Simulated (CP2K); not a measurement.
Input file:

```
&GLOBAL
  PROJECT cssni3_scf
  RUN_TYPE ENERGY_FORCE
  PRINT_LEVEL LOW
&END GLOBAL
&FORCE_EVAL
  METHOD QS
  STRESS_TENSOR ANALYTICAL
  &DFT
    BASIS_SET_FILE_NAME BASIS_MOLOPT_UZH
    POTENTIAL_FILE_NAME POTENTIAL_UZH
    &MGRID
      CUTOFF 450
      REL_CUTOFF 60
      NGRIDS 5
    &END MGRID
    &QS
      METHOD GPW
      EPS_DEFAULT 1.0E-9
    &END QS
    &KPOINTS
      SCHEME MONKHORST-PACK 5 5 5
      GAMMA_CENTERED T
      SYMMETRY T
      SYMMETRY_BACKEND SPGLIB
    &END KPOINTS
    &SCF
      SCF_GUESS ATOMIC
      EPS_SCF 1.0E-6
      MAX_SCF 100
      ADDED_MOS 16
      CHOLESKY OFF
      EPS_EIGVAL 1.0E-7
      &DIAGONALIZATION ON
        ALGORITHM STANDARD
      &END DIAGONALIZATION
      &MIXING ON
        METHOD BROYDEN_MIXING
        ALPHA 0.4
        BETA 1.5
        NBUFFER 8
      &END MIXING
      &SMEAR ON
        METHOD FERMI_DIRAC
        ELECTRONIC_TEMPERATURE [K] 580.226
      &END SMEAR
    &END SCF
    &XC
      &XC_FUNCTIONAL
        &GGA_X_PBE
        &END GGA_X_PBE
        &GGA_C_PBE
        &END GGA_C_PBE
      &END XC_FUNCTIONAL
      &VDW_POTENTIAL
        POTENTIAL_TYPE PAIR_POTENTIAL
        &PAIR_POTENTIAL
          TYPE DFTD3(BJ)
          REFERENCE_FUNCTIONAL PBE
          PARAMETER_FILE_NAME dftd3.dat
          R_CUTOFF 20
          CALCULATE_C9_TERM T
          REFERENCE_C9_TERM T
        &END PAIR_POTENTIAL
      &END VDW_POTENTIAL
    &END XC
    &PRINT
      &KPOINTS ON
      &END KPOINTS
      &MULLIKEN ON
      &END MULLIKEN
      &MO ON
        ENERGIES T
        OCCUPATION_NUMBERS T
        &EACH
          QS_SCF 0
        &END EACH
        ADD_LAST NUMERIC
      &END MO
      &E_DENSITY_CUBE ON
        STRIDE 1
      &END E_DENSITY_CUBE
      &V_HARTREE_CUBE ON
        STRIDE 1
      &END V_HARTREE_CUBE
      &ELF_CUBE ON
        STRIDE 1
      &END ELF_CUBE
    &END PRINT
  &END DFT
  &SUBSYS
    &CELL
      A 6.2057000000 0.0000000000 0.0000000000
      B 0.0000000000 6.2057000000 0.0000000000
      C 0.0000000000 0.0000000000 6.2057000000
      PERIODIC XYZ
    &END CELL
    &COORD
      SCALED
      Cs  0.0000000000 0.0000000000 0.0000000000
      I   0.5000000000 0.5000000000 0.0000000000
      I   0.5000000000 0.0000000000 0.5000000000
      I   0.0000000000 0.5000000000 0.5000000000
      Sn  0.5000000000 0.5000000000 0.5000000000
    &END COORD
    &KIND Cs
      BASIS_SET DZVP-MOLOPT-PBE-GTH-q9
      POTENTIAL GTH-PBE-q9
    &END KIND
    &KIND I
      BASIS_SET DZVP-MOLOPT-PBE-GTH-q7
      POTENTIAL GTH-PBE-q7
    &END KIND
    &KIND Sn
      BASIS_SET DZVP-MOLOPT-PBE-GTH-q4
      POTENTIAL GTH-PBE-q4
    &END KIND
    &PRINT
      &ATOMIC_COORDINATES ON
      &END ATOMIC_COORDINATES
      &CELL ON
      &END CELL
      &SYMMETRY ON
      &END SYMMETRY
    &END PRINT
  &END SUBSYS
  &PRINT
    &FORCES ON
    &END FORCES
    &STRESS_TENSOR ON
    &END STRESS_TENSOR
  &END PRINT
&END FORCE_EVAL
```

Command:

```sh
OMP_NUM_THREADS=1 mpirun -n 4 cp2k.psmp -i cssni3_scf.inp -o cssni3_scf.out
```

Below, planes, directions and counts refer to the conventional cell (a = 6.21 Å, b = 6.21 Å, c = 6.21 Å, α = 90.00°, β = 90.00°, γ = 90.00°).

Space group Pm-3m.

The calculation used CP2K, Kohn-Sham DFT of a periodic cell, PBE with D3(BJ)+ATM, GTH-PBE with UZH-DZVP basis.

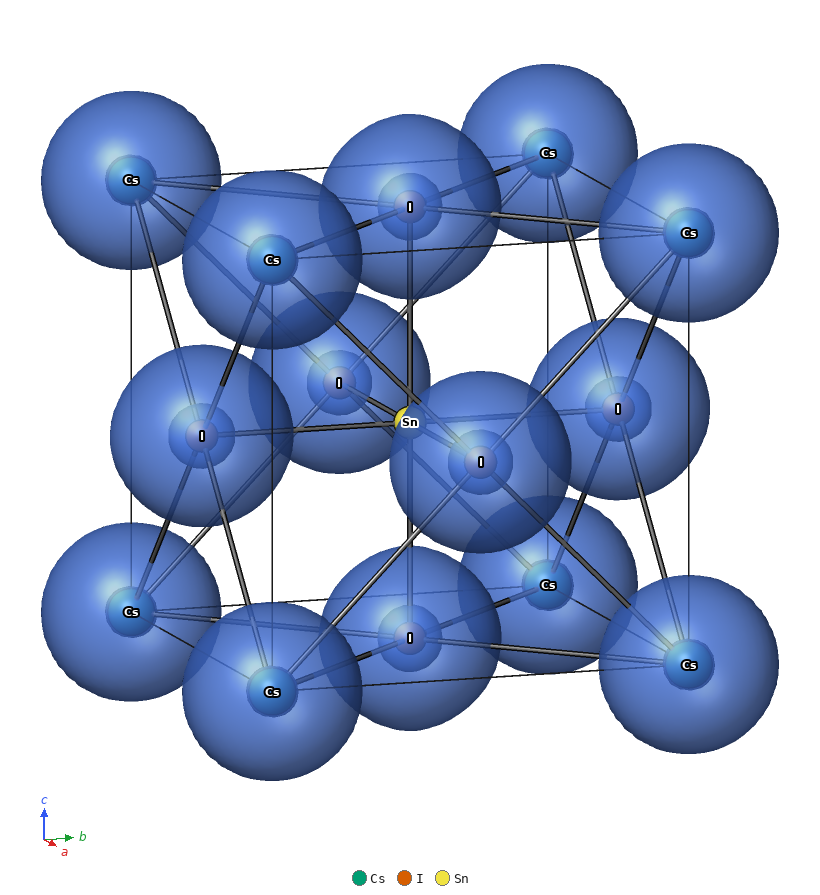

CsSnI$_{3}$. Isosurface of the valence charge density (pseudo) at 0.3 e/Å³ (blue), seen slightly off an axis. Sticks mark near contacts.

> Which contacts does the surface bridge?

At this value the density breaks into separate islands; it holds about 55 % of the electrons treated as valence. It bridges none of the near contacts. It is pinched off along the sampled Sn–I (3.10 Å) and Cs–I (4.39 Å) contacts. On the grid the lowest density along these lines, outside the cores, is 0.2 e/Å³ (Sn–I, 3.10 Å) and 0.02 e/Å³ (Cs–I, 4.39 Å).

> Does the calculation make it a metal, or give it a gap?

It is gapped, with a Kohn–Sham gap of 1.7 eV on the k-point mesh (the band edges may lie off the mesh, which would make the gap smaller).

Run time: the CP2K run behind this (5 atoms in its input) needed 11 s (wall time) on 4 MPI ranks of AMD EPYC 7R43 (Zen 3). The host was shared with other jobs.
